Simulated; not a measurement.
# Bands by layer and vacuum level of monolayer SnO, strain +3 %, part 2 of 2

Wanted: the bands by layer, the work function or ionisation potential, and valence spectra of monolayer SnO, strain +3 %. Spin–orbit coupling is left out of the bands unless a step names it.

DFT, PBEsol, plane-wave PAW, scalar-relativistic; PAW set soft_1.

So far, gap on the k-mesh (eV): step 2 (relaxation) 2.45.

## Step 3: Bands by layer

The main run: bands along the zone's path, the projected DOS and the planar potential.

The input, input.yaml:

```yaml
crystal:
  lattice:
    - [3.9125902722, 0.0, 0.0]
    - [0.523211606, 3.8774491942, 0.0]
    - [0.0, 0.0, 17.73552]
  atoms:
    - { symbol: Sn, position: [0.0147771216, 0.0147771216, 0.5647154461] }
    - { symbol: O, position: [1.0144900417, 0.5143294102, 0.5009518746] }
    - { symbol: O, position: [0.5143294102, 1.0144900417, 0.5009518746] }
    - { symbol: Sn, position: [0.5154034265, 0.5154034265, 0.4371427466] }
kpoints:
  mp_grid: { grid: [8, 8, 1] }
scf:
  occupations: { method: fermi_dirac, width: 0.02 }
  n_extra_bands: 8
hamiltonian:
  xc: pbesol
  pseudopotentials: { kind: paw, paw: { folder: soft_1 }, xc_functional: pbe }
output:
  forces: true
  write_potential: true
  volumetric_format: []
  dos:
    projected: true
    de: 0.05
    e_range: [-30, 12]
    method: { smearing: { sigma: 0.12, scheme: gaussian } }
  eigenstates:
    kpoints:
      - [0.5, 0.0, 0.0]
      - [0.45833333, 0.0, 0.0]
      - [0.41666667, 0.0, 0.0]
      - [0.375, 0.0, 0.0]
      - [0.33333333, 0.0, 0.0]
      - [0.29166667, 0.0, 0.0]
      # [... 38 more points ...]
      - [0.05555556, -0.05555556, 0.0]
      - [0.02777778, -0.02777778, 0.0]
    e_range: [-8.0, 6.0]
    unfold:
      supercell_matrix: [[1, 0, 0], [0, 1, 0], [0, 0, 1]]
      layers:
        axis: 3
        edges: [0.211607, 0.453095, 0.467099, 0.53476, 0.547978, 0.790251]
```

Launch:

```bash
$ dft run input.yaml --threads 4 --pin off --max-ram 11264MiB --backend cpu --events-out ev --progress --plain --runs-dir out
```

Numbers of over 12 decimals in the logs are rounded to 6 here.

The program printed:

```text
[...]
Crystal: 4 atoms, lattice volume = 269.063 Å³
Basis set: ecut = 420 eV, 5315 PW (Γ), exchange–correlation on 54×54×240 points (8 copies of the dense FFT grid, shifted against one another)
Bands: 28, of which v1, the nominal top of the filled ones, is band 20 counted from 1 (19 counted from 0)
Symmetry: 2 space group operations
[...]
k-points: 21 of 64 (time reversal used)
[...]
SCF iter   1: F=—  HF=-13024.644536 eV  |F-HF|=—  |Δ(HF+E_count)|=         —  Δρ=6.74e-2  dr2=1.52e1  ethr=3.10e-3  ⟨swp⟩=7.9  Hψ=3052  notcnv=0
[...]
SCF iter  10: F=-13020.887026 eV  HF=-13020.887026 eV  |F-HF|=1.17e-8  |Δ(HF+E_count)|=   1.29e-8  Δρ=2.52e-6  dr2=2.08e-8  ethr=2.50e-10  ⟨swp⟩=20.0  Hψ=5609  notcnv=0
SCF 1 converged in 10 iterations: F = -13020.887026 eV  dr2 = 2.08e-8
[...]
NSCF: frozen V_eff on 46 k-points
[...]
SCF converged after 10 iterations
Free energy (F): -13020.887026 eV
[...]
Internal energy: -13020.887026 eV  (E = F + TS)
E sigma→0 (E₀):  -13020.887026 eV
Fermi energy:    -0.289970 eV
[...]
--- Forces (eV/Å), atoms counted from 1 ---
  atom   1  Sn    -0.00164198    -0.00143530     0.03115756
  atom   2  O      0.00342214     0.00754558    -0.00466127
  atom   3  O      0.00793544     0.00238237    -0.00466127
  atom   4  Sn    -0.00971534    -0.00849243    -0.02187317
  max |Σ_I F_I| component: 3.82e-5 eV/Å
--- Band table (eV; the first three rows and the last of 21) ---
  k-point 0: bands = [... 16 lower, -4.3659, -3.6716, -2.6213, -1.6266, 0.9354, 1.0601, 3.4987, 3.5156, ... 4 higher]
  k-point 1: bands = [... 16 lower, -4.2170, -3.8091, -2.7421, -1.6144, 1.2830, 1.3926, 3.0383, 3.7114, ... 4 higher]
  k-point 2: bands = [... 16 lower, -4.2087, -4.0565, -2.9098, -1.6229, 2.0131, 2.0882, 2.3237, 3.5196, ... 4 higher]
  k-point 20: bands = [... 16 lower, -3.3602, -2.7522, -2.1946, -2.1321, 1.3847, 1.3921, 3.4341, 3.7782, ... 4 higher]
```

It took 14 s on 4 threads of Arm Neoverse V1, shared host; peak memory 0.62 GiB.

This step gave:

```
free energy                                    : -13020.8870 eV
Fermi energy                                   : -0.2900 eV
gap on the k-mesh                              : 2.484 eV
zero of energy                                 : valence-band maximum
share of occupied states in no projected shell : 0.0031 of the occupied states in the window
ionisation potential, upper face               : 5.212 eV
ionisation potential, lower face               : 5.212 eV
gap on the path                                : 2.444 eV
```

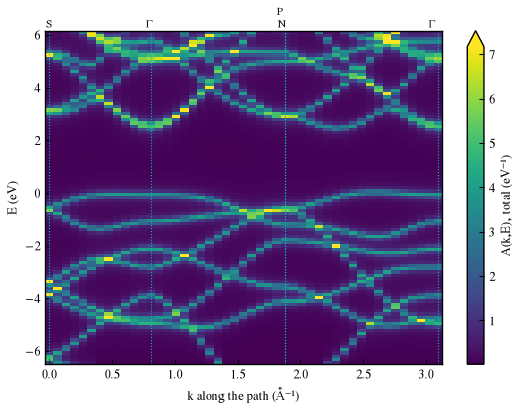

A(k,E), total over k along the path and E. Zero: valence-band maximum.

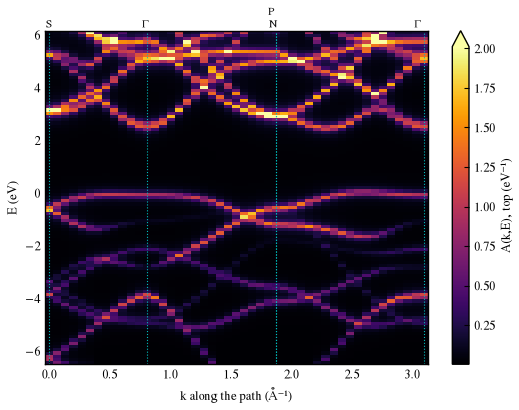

A(k,E), top over k along the path and E. Zero: valence-band maximum.

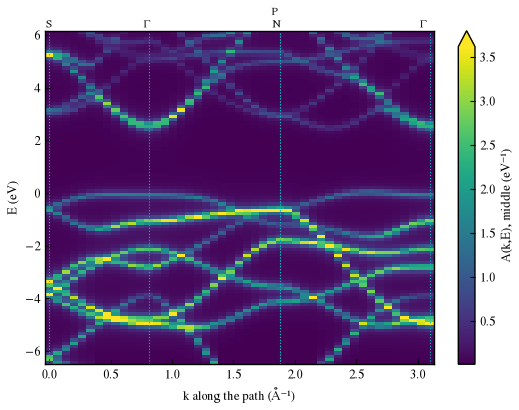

A(k,E), middle over k along the path and E. Zero: valence-band maximum.

Peaks of A(k,E) at the labelled points: for each region the eleven nearest the zero at most, each over 6 % of that point's highest, and the highest may be left out; weight and spread sum the levels within three half widths or 0.3 eV, so near peaks share levels. Peaks of the spectral function, the first 40 of 97 rows:

```csv
point,weight on,E (eV),A (1/eV),weight near the peak,rms spread of levels (eV)
S,total,-6.26,7.97,2,0.002
S,total,-3.86,8.183,2,0.001
S,total,-3.38,8.102,2,0
S,total,-0.62,7.899,2,0.002
S,total,3.1,7.964,2,0.003
S,total,5.26,7.979,2,0.001
S,top,-6.26,1.449,0.364,0.002
S,top,-3.86,1.095,0.271,0.001
S,top,-3.38,0.51,0.121,0
S,top,-0.62,2.394,0.609,0.001
S,top,3.1,2.965,0.746,0.002
S,top,5.26,1.711,0.427,0.001
S,middle,-6.26,4.207,1.055,0.002
S,middle,-3.86,4.969,1.204,0.001
S,middle,-3.38,6.427,1.598,0
S,middle,-0.62,2.766,0.699,0.002
S,middle,3.1,1.676,0.42,0.003
S,middle,5.26,3.958,0.995,0.001
Γ,total,-4.96,4.623,2,0.095
Γ,total,-4.78,4.633,2,0.095
Γ,total,-3.9,4.052,1,0
Γ,total,-2.82,4.07,1,0
Γ,total,-2.12,4.078,1,0
Γ,total,-1.08,4.004,1,0
Γ,total,-0.08,4.023,1,0
Γ,total,2.5,5.252,2,0.062
Γ,total,2.6,5.247,2,0.062
Γ,total,5.06,8.483,3,0.097
Γ,total,5.26,5.187,3,0.097
Γ,top,-4.96,0.303,0.134,0.095
Γ,top,-4.78,0.335,0.134,0.095
Γ,top,-3.9,1.52,0.382,0
Γ,top,-2.82,0.173,0.04,0
Γ,top,-2.12,0.367,0.09,0
Γ,top,-0.08,1.039,0.26,0
Γ,top,2.5,1.246,0.449,0.062
Γ,top,2.58,1.113,0.449,0.062
Γ,top,5.06,2.261,0.79,0.094
Γ,top,5.26,1.375,0.79,0.094
Γ,top,5.78,1.636,0.392,0
```

The DOS has structure finer than the step of the table below, so its rows give means over 2.5 eV, whole bins alone (the curve runs from -22.5 to 5.98 eV). Peaks (eV: height): total -20.32: 60.3; O 2p -4.92: 2.03, -4.02: 2.22, -3.32: 2.56, -2.32: 2.42; Sn 5s -6.82: 1.85, -6.22: 0.718, -0.62: 0.898, -0.12: 0.951; Sn 5p -4.72: 0.647, -0.12: 1.05, 3.18: 2.56, 5.08: 3.62; O 2s -20.62: 1.15, -17.72: 1.38, -17.32: 2.09, -16.82: 2.06.

Table of DOS by E, zero at the valence-band maximum; means over each step; values in states/eV/cell:

```csv
E (eV),total,O 2p,Sn 5s,Sn 5p,O 2s,Sn 4d
-20.0,8.00,0.0221,0.00497,0.0197,0.135,7.82
-17.5,1.55,0.00640,0.0613,0.179,1.15,0.151
-15.0,0.0499,3.9e-5,2.2e-5,7.8e-4,0.0439,0.00504
-12.5,0,0,0,0,0,0
-10.0,0,0,0,0,0,0
-7.5,1.10,0.522,0.522,0.0248,0.0214,0.00282
-5.0,1.79,1.13,0.287,0.305,0.0544,0.00762
-2.5,2.06,1.59,0.122,0.294,0.0241,0.00908
0.0,1.45,0.706,0.359,0.371,0.00297,0.00149
2.5,1.36,0.148,0.0643,0.949,0.105,1.0e-3
```

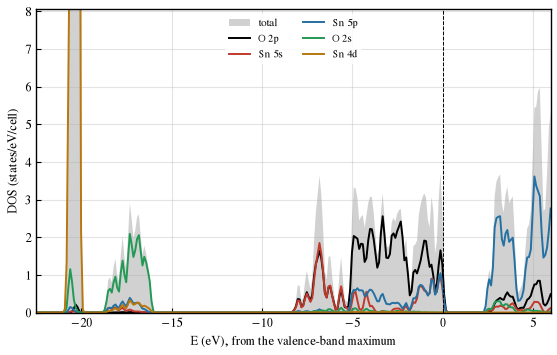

DOS against E. The peaks of deep states run off the scale.

Sums over each group's atoms; a table of it gives point samples, which can step over narrow peaks. DOS of the group against E, zero at the valence-band maximum; 7 of 8 lines; values in states/eV:

| E (eV) | layer 2: O 2p | layer 3: Sn 5s | layer 1: Sn 5s | layer 3: Sn 5p | layer 1: Sn 5p | layer 2: O 2s | layer 1: Sn 4d |
| --- | --- | --- | --- | --- | --- | --- | --- |
| -20.0 | 0.0142 | 2.2e-4 | 2.2e-4 | 8.7e-4 | 8.5e-4 | 0.00252 | 3.57 |
| -17.5 | 0.00848 | 0.0315 | 0.0316 | 0.114 | 0.114 | 1.13 | 0.0851 |
| -15.0 | 0 | 0 | 0 | 0 | 0 | 0 | 0 |
| -12.5 | 0 | 0 | 0 | 0 | 0 | 0 | 0 |
| -10.0 | 0 | 0 | 0 | 0 | 0 | 0 | 0 |
| -7.5 | 0.451 | 0.209 | 0.210 | 0.0158 | 0.0158 | 0.0138 | 0.00138 |
| -5.0 | 1.42 | 0.149 | 0.149 | 0.218 | 0.218 | 0.0598 | 0.00623 |
| -2.5 | 2.19 | 0.0530 | 0.0530 | 0.127 | 0.127 | 0.0398 | 0.00710 |
| 0.0 | 1.08 | 0.295 | 0.297 | 0.332 | 0.332 | 6.6e-4 | 9.8e-4 |
| 2.5 | 0.0180 | 0.0221 | 0.0221 | 0.326 | 0.325 | 0.0814 | 8.6e-5 |
| 5.0 | 0.603 | 0.106 | 0.105 | 1.30 | 1.29 | 0.0490 | 0.00132 |

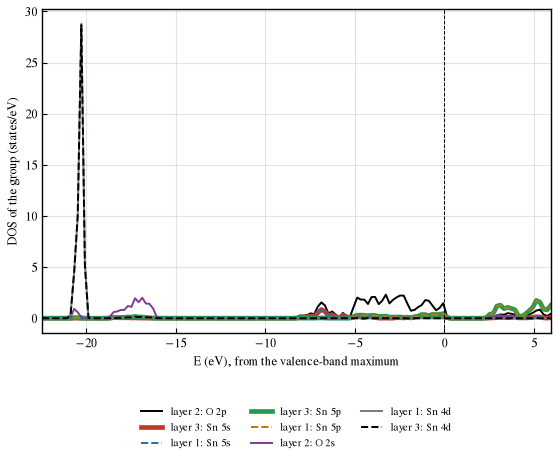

DOS of the group against E.

Simulated valence spectra by photon energy, shown to 13 eV, since a deeper line would dwarf them at some energies; the 100 % can be that line's tail at the edge; this run's widths, added to any smearing of the DOS itself: Gaussian 0.15 eV, Lorentzian 0.1 eV plus 0.03 an eV of depth. The intensity by binding energy, zero at the valence-band maximum; values in % of the maximum within 13 eV:

| binding energy (eV) | 21.2 eV | 100 eV | 1486.7 eV | 8047.8 eV | 9251.7 eV |
| --- | --- | --- | --- | --- | --- |
| 0 | 53.1 | 50.4 | 71.4 | 62.5 | 61.3 |
| 2 | 64.0 | 64.0 | 35.6 | 19.1 | 18.4 |
| 4 | 93.7 | 92.4 | 62.3 | 35.6 | 34.1 |
| 6 | 19.6 | 23.6 | 39.2 | 33.5 | 33.3 |
| 8 | 12.1 | 13.8 | 25.4 | 20.4 | 20.2 |
| 10 | 0.700 | 1.74 | 10.4 | 2.36 | 2.09 |
| 12 | - | 1.96 | 15.3 | 2.72 | 2.29 |

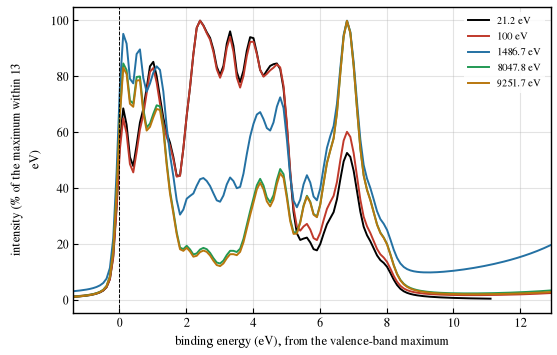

Intensity, plotted against binding energy.

Maxima picked by a test of local sharpness, so broad peaks and shoulders can be missing; peaks within 0.45 eV of a curve's cut are left out. Valence peaks, by row, the first 40 of 53 rows:

```csv
photon energy (eV),binding energy (eV),height (% of the maximum within 13 eV),main shell,its share (%)
21.2,6.841,52.76,O 2p,98.56
21.2,5.591,22.43,O 2p,97.46
21.2,4.691,84.68,O 2p,93.04
21.2,3.941,94.63,O 2p,93.97
21.2,3.291,96.15,O 2p,95.63
21.2,2.391,100,O 2p,97.47
21.2,0.9912,85.77,O 2p,92.19
21.2,0.1412,69.02,O 2p,86.73
100,20.29,520.7,Sn 4d,97.75
100,17.04,69.93,O 2s,80.19
100,6.841,60.29,O 2p,85.69
100,5.591,27.3,O 2p,79.58
100,4.741,84.47,O 2p,92.57
100,3.991,93.02,O 2p,94.71
100,3.291,94.28,O 2p,96.89
100,2.391,100,O 2p,96.84
100,0.9912,83.62,O 2p,93.95
100,0.1412,65.45,O 2p,90.86
1487,20.29,6239,Sn 4d,99.59
1487,17.24,309.6,Sn 4d,53.89
1487,6.841,100,Sn 5s,78.2
1487,5.641,44.7,Sn 5s,61.17
1487,4.841,72.56,Sn 5s,33.52
1487,4.191,67.43,Sn 5s,31.99
1487,3.341,43.94,Sn 5p,36.21
1487,2.491,43.72,O 2p,32.61
1487,1.141,83.84,Sn 5s,49.39
1487,0.5912,91.43,Sn 5s,54.43
1487,0.1412,96.98,Sn 5s,52.88
8048,20.29,918.8,Sn 4d,99.17
8048,17.24,66.84,O 2s,48.56
8048,6.841,100,Sn 5s,95.98
8048,5.641,37.43,Sn 5s,89.67
8048,4.841,47.2,Sn 5s,63.26
8048,4.191,43.31,Sn 5s,61.12
8048,3.341,17.75,Sn 5p,60.66
8048,2.541,18.6,Sn 5s,47.52
8048,2.041,19.38,Sn 5s,59.82
8048,1.141,70.14,Sn 5s,72.47
8048,0.5912,82.11,Sn 5s,74.38
```

From the valence-band maximum. The planar mean, electrostatic potential by z:

```csv
z (Å),"planar mean, electrostatic potential (eV)"
0,5.21
1,5.21
2,5.21
3,5.21
4,5.21
5,5.18
6,4.75
7,-0.509
8,-2.93
9,-6.85
10,-2.48
11,1.95
12,4.96
13,5.19
14,5.21
15,5.21
16,5.21
17,5.21
```

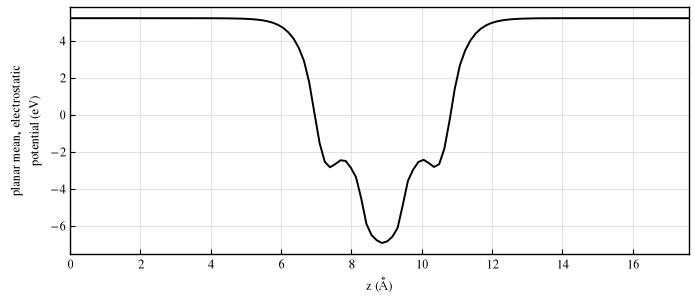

Planar mean, electrostatic potential against z.

The intensity has structure finer than the step of the table below, so its rows give means over 2 eV, whole bins alone (the curve runs from -22.5 to 1.38 eV). Peaks (eV: height): O K -6.8: 45.5, -2.7: 99.9; O K, E along x -6.8: 48.8, -2.5: 104; O K, E along y -6.8: 49.2, -1.1: 104; O K, E along z -6.8: 38.5, -3.7: 142, -0.2: 88.0.

Shapes are the site's partial DOS without matrix elements, which overweights lines from ligand s bands. Intensity against emission energy less the core level's binding energy, zero at the valence-band maximum; means over each step; values in % of the unpolarised maximum:

```
emission energy less the core level's binding energy (eV)    O K  O K, E along x  O K, E along y  O K, E along z
                                                      -20   1.19            1.31            1.29           0.966
                                                      -18  0.463           0.582           0.612           0.195
                                                      -16  0.322           0.383           0.404           0.178
                                                      -14  0.273           0.294           0.288           0.238
                                                      -12  0.449           0.489           0.472           0.386
                                                      -10   1.13            1.34            1.24           0.817
                                                       -8   17.2            22.0            20.0            9.59
                                                       -6   38.3            42.4            42.9            29.7
                                                       -4   89.2            75.4            73.8             118
                                                       -2   81.9            91.7            92.6            61.4
                                                        0   37.6            29.3            33.8            49.6
```

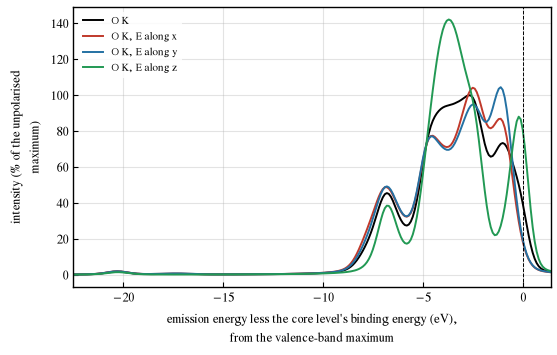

Intensity, plotted against emission energy less the core level's binding energy.

Window up to 6.0 eV. Shell moments, by row:

```
element  shell  occupied states an atom  centre of occupied part (eV)  rms width of occupied part (eV)  centre up to the window's top (eV)  rms width up to the window's top (eV)
     Sn     5s                    1.696                        -4.965                            4.032                              -3.849                                  4.844
     Sn     5p                    1.493                        -5.041                            5.962                               1.395                                  5.588
     Sn     4d                    9.995                        -20.22                           0.9669                              -20.21                                  1.062
      O     2s                    1.785                        -16.62                            3.547                              -14.77                                  6.742
      O     2p                    4.963                        -3.521                            2.435                              -2.616                                   3.44
```

Table of broadened DOS, unweighted empty DOS by E, zero at the valence-band maximum; read off at these points:

| E (eV) | broadened DOS, unweighted empty DOS (states/eV/cell) |
| --- | --- |
| 1.50 | 2.2e-5 |
| 2.00 | 0.0303 |
| 2.50 | 0.824 |
| 3.00 | 2.89 |
| 3.23 | 3.17 |
| 3.50 | 3.05 |
| 4.00 | 1.89 |
| 4.50 | 1.41 |
| 5.00 | 4.04 |

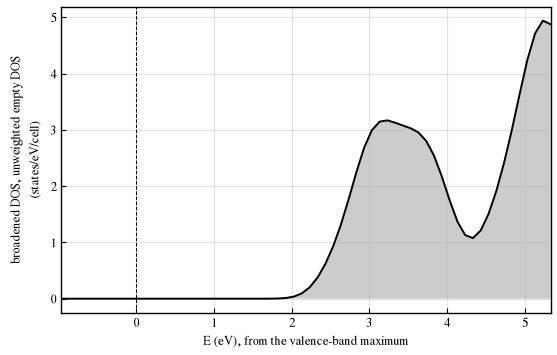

Broadened DOS, unweighted empty DOS against E.

Recipe: projected DOS times atomic cross section and asymmetry factor (unpolarised light, 54.7° from the beam), occupied states only, Fermi edge at 300 K, a Lorentzian width of 0.1 eV growing by 0.03 eV per eV of binding energy, and a resolution of 0.15 eV. Each atom is damped by exp[−depth/(λ cos θ)], θ = 0° from the normal, λ from the universal curve. Curves are cut 10 eV under the photon energy, above any shell that the free atom's threshold puts out of reach, or at the lower edge of the window: 11.2 eV at 21.2 eV, 22.5 eV at 100 eV, 22.5 eV at 1486.7 eV, 22.5 eV at 8047.8 eV and 22.5 eV at 9251.7 eV. Matrix elements of the solid and inelastic losses aren't modelled, nor non-dipole terms, which matter above 3 keV.

How the area divides among the shells (%):

| shell | 21.2 eV | 100 eV | 1486.7 eV | 8047.8 eV | 9251.7 eV |
| --- | --- | --- | --- | --- | --- |
| Sn 5s | 0.1 | 1.4 | 2.6 | 17.3 | 20.4 |
| Sn 5p | 5.6 | 0.4 | 1.4 | 5.0 | 5.5 |
| Sn 4d | 0.0 | 50.7 | 91.0 | 71.9 | 68.1 |
| O 2s | 0.0 | 11.7 | 4.2 | 5.6 | 5.8 |
| O 2p | 94.3 | 35.7 | 0.8 | 0.2 | 0.2 |

Regions along c: top from 9.7 to 14.0 Å, middle from 8.3 to 9.5 Å. The top region's edge passes close to a layer, so the weights are only a guide.

States with weight above 0.08 nearest the zero at S of the zone, within the window kept, -6.7 to 6.1 eV (levels that the program groups as degenerate share a row):

```csv
E (eV),"weight, total","weight, top","weight, middle"
-3.86,1.00,0.14,0.60
-3.86,1.00,0.14,0.60
-3.39,1.00,0.10,0.80
-3.39,1.00,0.03,0.80
-0.61,1.00,0.06,0.35
-0.61,1.00,0.55,0.35
3.10,1.00,0.08,0.21
3.10,1.00,0.66,0.21
5.25,1.00,0.06,0.50
5.26,1.00,0.37,0.50
```

States with weight above 0.08 nearest the zero at Γ of the zone, within the window kept, -6.7 to 6.1 eV (levels that the program groups as degenerate share a row):

```
E (eV)  weight, total  weight, top  weight, middle
 -4.96           1.00         0.06            0.79
 -4.77           1.00         0.07            0.77
 -3.91           1.00         0.38            0.19
 -2.82           1.00         0.04            0.86
 -2.12           1.00         0.09            0.66
 -1.07           1.00         0.03            0.90
 -0.08           1.00         0.26            0.40
  2.48           1.00         0.25            0.41
  2.61           1.00         0.20            0.50
  5.05           1.00         0.13            0.04
```

States with weight above 0.08 nearest the zero at N of the zone, within the window kept, -6.7 to 6.1 eV (levels that the program groups as degenerate share a row):

```csv
E (eV),"weight, total","weight, top","weight, middle"
-4.14,1.00,0.16,0.50
-3.56,1.00,0.15,0.53
-1.81,1.00,0.02,0.91
-1.20,1.00,0.37,0.23
-0.65,1.00,0.01,0.93
-0.58,1.00,0.38,0.22
2.93,1.00,0.38,0.18
2.94,1.00,0.42,0.11
4.98,1.00,0.38,0.20
5.33,1.00,0.38,0.21
```

States with weight above 0.08 nearest the zero at P of the zone, within the window kept, -6.7 to 6.1 eV (levels that the program groups as degenerate share a row):

```
E (eV)  weight, total  weight, top  weight, middle
 -4.14           1.00         0.16            0.50
 -3.56           1.00         0.15            0.53
 -1.81           1.00         0.02            0.91
 -1.20           1.00         0.37            0.23
 -0.65           1.00         0.01            0.93
 -0.58           1.00         0.38            0.22
  2.93           1.00         0.38            0.18
  2.94           1.00         0.42            0.11
  4.98           1.00         0.38            0.20
  5.33           1.00         0.38            0.21
```

The largest force component on a free atom is 0.031 eV/Å, a little over the usual target of 0.03 eV/Å.

## Step 4: Outcome

```json
{
 "ionisation potential": "5.21 eV",
 "electron affinity (Kohn–Sham)": "2.77 eV"
}
```

The valence top of monolayer SnO, strain +3 % lies 5.21 eV below the vacuum and the lowest empty level 2.77 eV. The gap on the path is indirect, between two points on the line from P to Γ. At 21.2 eV the valence spectrum has its highest listed peaks within 10.8 eV at 1.0 eV (O 2p), 2.4 eV (O 2p), 3.3 eV (O 2p), 3.9 eV (O 2p) and 4.7 eV (O 2p). At 1486.7 eV the valence spectrum has its highest listed peaks within 13 eV at 0.1 eV (Sn 5s), 0.6 eV (Sn 5s), 1.1 eV (mixed, Sn 5s leading), 4.8 eV (mixed, Sn 5s leading) and 6.8 eV (Sn 5s), and the deeper Sn 4d line at 20.3 eV is higher still (without the spin–orbit splitting that a measurement shows). The shell named is the one with most of the intensity, cross sections included, not always the one with most states there. In the main run, from 1486.7 eV towards hard X-rays the Sn 5s share grows by 18 points, as its cross section falls more slowly with photon energy than those of the shells it gains on. The strain counts from the parent's lattice, not from this functional's own. Where the k-mesh misses a band edge that the path finds, ionisation potential and affinity are moved to the path's edges (step: bands). Semilocal functionals put filled localised shells such as Sn 4d too near the top of the filled states. Spin–orbit coupling is left out, which matters for the heavy atoms here. The affinity uses the Kohn–Sham gap, which is too small, so the true affinity is lower and the true ionisation potential usually higher.

[Logs are printed without paths, hosts, clocks, repeated set-up lines and the standing remarks that a program may print on its own settings, such as how far it seeks lower states.]

[Hosts, paths, dates, database ids (printed as entryN), source tags and the programs' standing remarks are cut or masked in the printed files.]

[Maps of the electrostatic potential energy from the program leave out the sawtooth potential of an applied field or a dipole correction, so their vacuum need not be flat; work functions include it.]
